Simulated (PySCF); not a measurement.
# HNO (nitroxyl): M06-L/def2-TZVPPD

Aim: the energy change on altering one bond length of HNO (nitroxyl) at M06-L/def2-TZVPPD, from 2 runs. 

Program for the calculation: PySCF 2.14.0.

2 further runs of the same task are left out: 2 set aside as unsound or not needed.

**Measured values to compare with.**

NIST CCCBDB quotes, for the gas: dipole moment 1.67 D.

The results are compared with them further down.

## (1) The structure to begin with

HNO: 3 atoms, total charge 0, spin state singlet. SMILES: `N=O`. The shape is that of a PBE0-D4/def2-TZVP optimisation.

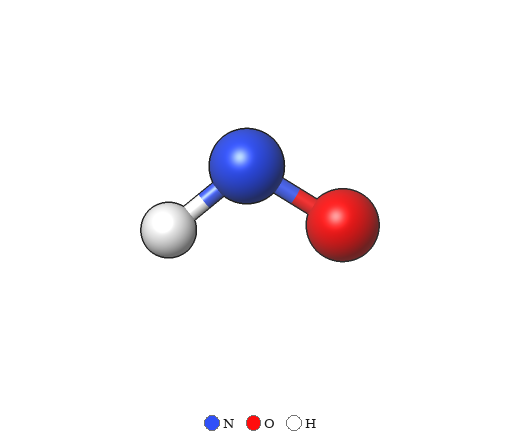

The structure, seen from a chosen angle (nitrogen blue, oxygen red, hydrogen white).

## (2) A single-point energy at M06-L/def2-TZVPPD

start.xyz reads:

```xyz
3

N     -0.283700     0.312790    -0.117160
O      0.755300     0.397200     0.456500
H     -0.471600    -0.709980    -0.339350
```

run.py reads:

```python
# nitroxyl
from pyscf import gto, dft

system = gto.Mole()
system.atom = 'start.xyz'
system.max_memory = 1860
system.spin = 0
system.basis = 'def2-tzvppd'
system.verbose = 4
system.build()

calc0 = dft.RKS(system)
calc0.xc = 'm06-l'
calc0.conv_tol = 1e-10
calc0.grids.level = 5
calc0.kernel()
if not calc0.converged:
    calc0 = calc0.newton().run(calc0.mo_coeff, calc0.mo_occ)

etot = calc0.e_tot
print('E(%s) = %.9f' % ('M06-L', etot))
```

Started as:

```
$ OMP_NUM_THREADS=1 python run.py
```

The program printed:

```text
PySCF version 2.14.0

[INPUT] num. atoms = 3
[INPUT] num. electrons = 16
[INPUT] charge = 0
[INPUT] spin (= nelec alpha-beta = 2S) = 0
[INPUT] symmetry False subgroup None
[INPUT] Mole.unit = angstrom
[INPUT] Symbol           X                Y                Z      unit          X                Y                Z       unit  Magmom
[INPUT]  1 N     -0.283700000000   0.312790000000  -0.117160000000 AA   -0.536115301539   0.591087434503  -0.221400312754 Bohr   0.0
[INPUT]  2 O      0.755300000000   0.397200000000   0.456500000000 AA    1.427310141884   0.750599216677   0.862659975864 Bohr   0.0
[INPUT]  3 H     -0.471600000000  -0.709980000000  -0.339350000000 AA   -0.891194840345  -1.341667753919  -0.641278560371 Bohr   0.0

nuclear repulsion = 30.6971917247186
number of shells = 34
number of NR pGTOs = 126
number of NR cGTOs = 94
basis = def2-tzvppd
ecp = {}

******** <class 'pyscf.dft.rks.RKS'> ********
method = RKS
initial guess = minao
damping factor = 0
level_shift factor = 0
DIIS = <class 'pyscf.scf.diis.CDIIS'>
diis_start_cycle = 1
diis_space = 8
diis_damp = 0
SCF conv_tol = 1e-10
SCF conv_tol_grad = None
SCF max_cycles = 50
direct_scf = True
direct_scf_tol = 1e-13
XC library pyscf.dft.libxc version 7.0.0
    S. Lehtola, C. Steigemann, M. J.T. Oliveira, and M. A.L. Marques.,  SoftwareX 7, 1–5 (2018)
XC functionals = m06-l
    Y. Zhao and D. G. Truhlar.,  Theor. Chem. Acc. 120, 215 (2008)
radial grids:
    Treutler-Ahlrichs [JCP 102, 346 (1995); DOI:10.1063/1.469408] (M4) radial grids

becke partition: Becke, JCP 88, 2547 (1988); DOI:10.1063/1.454033
pruning grids: <function nwchem_prune>
grids dens level: 5
symmetrized grids: False
atomic radii adjust function: <function treutler_atomic_radii_adjust>
small_rho_cutoff = 0
Set gradient conv threshold to 1e-05
Initial guess from minao.
tot grids = 108632
init E= -130.733675441845
  HOMO = -0.245243643404685  LUMO = -0.160083326194155  gap/eV = 2.31733
cycle= 1 E= -130.443133849753  delta_E= 0.291  |g|= 0.609  |ddm|= 1.51
  HOMO = -0.121871517236052  LUMO = -0.0809864178386158  gap/eV = 1.11254
cycle= 2 E= -129.930747853445  delta_E= 0.512  |g|= 1.71  |ddm|= 1.25
  HOMO = -0.196567992834908  LUMO = -0.133140413122874  gap/eV = 1.72595
cycle= 3 E= -130.509784459339  delta_E= -0.579  |g|= 0.0797  |ddm|= 0.863
  HOMO = -0.209291816253653  LUMO = -0.145995049272713  gap/eV = 1.72239
cycle= 4 E= -130.510739159382  delta_E= -0.000955  |g|= 0.0397  |ddm|= 0.129
  HOMO = -0.203113127918918  LUMO = -0.138521722021096  gap/eV = 1.75762
cycle= 5 E= -130.511058254796  delta_E= -0.000319  |g|= 0.0126  |ddm|= 0.0372
  HOMO = -0.204681858100464  LUMO = -0.140277013179308  gap/eV = 1.75255
cycle= 6 E= -130.511092598517  delta_E= -3.43e-05  |g|= 0.00096  |ddm|= 0.0134
  HOMO = -0.204667791387145  LUMO = -0.140238632851734  gap/eV = 1.75321
cycle= 7 E= -130.511092826073  delta_E= -2.28e-07  |g|= 0.000346  |ddm|= 0.00375
  HOMO = -0.20470484003053  LUMO = -0.140267825214373  gap/eV = 1.75342
cycle= 8 E= -130.511092856527  delta_E= -3.05e-08  |g|= 6.18e-05  |ddm|= 0.000943
  HOMO = -0.204702079795752  LUMO = -0.140263929107256  gap/eV = 1.75345
cycle= 9 E= -130.511092857549  delta_E= -1.02e-09  |g|= 1.52e-05  |ddm|= 0.000173
  HOMO = -0.204703496939111  LUMO = -0.140265991404632  gap/eV = 1.75343
cycle= 10 E= -130.511092857596  delta_E= -4.75e-11  |g|= 3e-06  |ddm|= 6.33e-05
  HOMO = -0.204703218260818  LUMO = -0.140265786930478  gap/eV = 1.75343
Extra cycle  E= -130.511092857585  delta_E= 1.13e-11  |g|= 8.33e-06  |ddm|= 7.29e-06
converged SCF energy = -130.511092857585
E(M06-L) = -130.511092858
```

Wall time 15 s (1 thread of Arm Neoverse V1, shared host); peak memory 0.51 GiB.

## (3) The distorted shape at the same level

job.py reads:

```python
from pyscf import gto, dft

molecule = gto.M(
    atom='N -0.227324 0.619652 -0.050496; O 0.811676 0.704062 0.523164; H -0.471600 -0.709980 -0.339350',
    charge=0,
    verbose=4,
    max_memory=1860,
    spin=0,
    basis='def2-tzvppd',
)

mf = dft.RKS(molecule, xc='m06-l')
mf.grids.level = 5
mf.conv_tol = 1e-10
mf.kernel()
if not mf.converged:
    mf = mf.newton().run(mf.mo_coeff, mf.mo_occ)

energy = mf.e_tot
print(f'total energy: {energy:.8f} hartree')
```

Started as:

```
$ OMP_NUM_THREADS=1 python job.py
```

The program printed:

```text
PySCF version 2.14.0

[INPUT] num. atoms = 3
[INPUT] num. electrons = 16
[INPUT] charge = 0
[INPUT] spin (= nelec alpha-beta = 2S) = 0
[INPUT] symmetry False subgroup None
[INPUT] Mole.unit = angstrom
[INPUT] Symbol           X                Y                Z      unit          X                Y                Z       unit  Magmom
[INPUT]  1 N     -0.227324000000   0.619652000000  -0.050496000000 AA   -0.429580101541   1.170972572539  -0.095423610386 Bohr   0.0
[INPUT]  2 O      0.811676000000   0.704062000000   0.523164000000 AA    1.533845341882   1.330484354714   0.988636678232 Bohr   0.0
[INPUT]  3 H     -0.471600000000  -0.709980000000  -0.339350000000 AA   -0.891194840345  -1.341667753919  -0.641278560371 Bohr   0.0

nuclear repulsion = 29.6057117814845
number of shells = 34
number of NR pGTOs = 126
number of NR cGTOs = 94
basis = def2-tzvppd
ecp = {}

******** <class 'pyscf.dft.rks.RKS'> ********
method = RKS
initial guess = minao
damping factor = 0
level_shift factor = 0
DIIS = <class 'pyscf.scf.diis.CDIIS'>
diis_start_cycle = 1
diis_space = 8
diis_damp = 0
SCF conv_tol = 1e-10
SCF conv_tol_grad = None
SCF max_cycles = 50
direct_scf = True
direct_scf_tol = 1e-13
XC library pyscf.dft.libxc version 7.0.0
    S. Lehtola, C. Steigemann, M. J.T. Oliveira, and M. A.L. Marques.,  SoftwareX 7, 1–5 (2018)
XC functionals = m06-l
    Y. Zhao and D. G. Truhlar.,  Theor. Chem. Acc. 120, 215 (2008)
radial grids:
    Treutler-Ahlrichs [JCP 102, 346 (1995); DOI:10.1063/1.469408] (M4) radial grids

becke partition: Becke, JCP 88, 2547 (1988); DOI:10.1063/1.454033
pruning grids: <function nwchem_prune>
grids dens level: 5
symmetrized grids: False
atomic radii adjust function: <function treutler_atomic_radii_adjust>
small_rho_cutoff = 0
Set gradient conv threshold to 1e-05
[... 1 set-up line as earlier in the session ...]
tot grids = 108632
init E= -130.614192607756
  HOMO = -0.230185133104484  LUMO = -0.14671490021373  gap/eV = 2.27134
cycle= 1 E= -130.410804504954  delta_E= 0.203  |g|= 0.655  |ddm|= 1.46
  HOMO = -0.169103137574957  LUMO = -0.107521334015296  gap/eV = 1.67573
cycle= 2 E= -129.478566889292  delta_E= 0.932  |g|= 2.26  |ddm|= 1.45
  HOMO = -0.221295991164638  LUMO = -0.160652955408104  gap/eV = 1.65018
cycle= 3 E= -130.482314726181  delta_E=   -1  |g|= 0.131  |ddm|= 1.17
  HOMO = -0.206748540965378  LUMO = -0.129614818828763  gap/eV = 2.09892
cycle= 4 E= -130.480592197798  delta_E= 0.00172  |g|= 0.155  |ddm|= 0.272
  HOMO = -0.218038929708214  LUMO = -0.149660241264833  gap/eV = 1.86068
cycle= 5 E= -130.48807587842  delta_E= -0.00748  |g|= 0.0166  |ddm|= 0.148
  HOMO = -0.217448869805303  LUMO = -0.148589579768007  gap/eV = 1.87376
cycle= 6 E= -130.488129183355  delta_E= -5.33e-05  |g|= 0.00233  |ddm|= 0.0157
  HOMO = -0.2174886442493  LUMO = -0.148731072183359  gap/eV = 1.87099
cycle= 7 E= -130.488130967146  delta_E= -1.78e-06  |g|= 0.000826  |ddm|= 0.00411
  HOMO = -0.217531788516204  LUMO = -0.148727839159164  gap/eV = 1.87225
cycle= 8 E= -130.488131212337  delta_E= -2.45e-07  |g|= 7.83e-05  |ddm|= 0.00102
  HOMO = -0.217523754363611  LUMO = -0.148722846121053  gap/eV = 1.87217
cycle= 9 E= -130.488131213959  delta_E= -1.62e-09  |g|= 1.94e-05  |ddm|= 0.000195
  HOMO = -0.217525125658945  LUMO = -0.148725070039781  gap/eV = 1.87214
cycle= 10 E= -130.488131214043  delta_E= -8.31e-11  |g|= 6.69e-06  |ddm|= 7.24e-05
  HOMO = -0.217524069115619  LUMO = -0.148723169812264  gap/eV = 1.87217
Extra cycle  E= -130.488131213993  delta_E= 4.97e-11  |g|= 1.64e-05  |ddm|= 2.14e-05
converged SCF energy = -130.488131213993
total energy: -130.48813121 hartree
```

Wall time 15 s (1 thread of Arm Neoverse V1, shared host); peak memory 0.51 GiB.

## (4) Summary of results

At M06-L/def2-TZVPPD:

```
                                                         quantity          value
                                        first shape: total energy  -130.51109 Eh
                                       first shape: dipole moment         1.45 D
                                         first shape: HOMO energy       -5.57 eV
                                         first shape: LUMO energy       -3.82 eV
                                       first shape: HOMO–LUMO gap        1.75 eV
                                    distorted shape: total energy  -130.48813 Eh
                                   distorted shape: dipole moment         0.52 D
                                     distorted shape: HOMO energy       -5.92 eV
                                     distorted shape: LUMO energy       -4.05 eV
                                   distorted shape: HOMO–LUMO gap        1.87 eV
energy change with the N1–H3 bond stretched from 1.063 to 1.382 Å       0.625 eV
```

What this shows: With the N1–H3 bond stretched from 1.063 to 1.382 Å the energy rises by 0.62 eV (60.3 kJ/mol). The first shape isn't relaxed at this level, so the change isn't measured from a minimum. Mulliken charges (first shape) run from -0.43 on O2 to +0.22 on H3; in a basis this large or diffuse they mean little. Experiment gives 1.67 D for the dipole moment (NIST CCCBDB), so the computed value is 0.22 D (13 %) too low. Mulliken charges (distorted shape) run from -0.38 on O2 to +0.30 on N1; in a basis this large or diffuse they mean little.
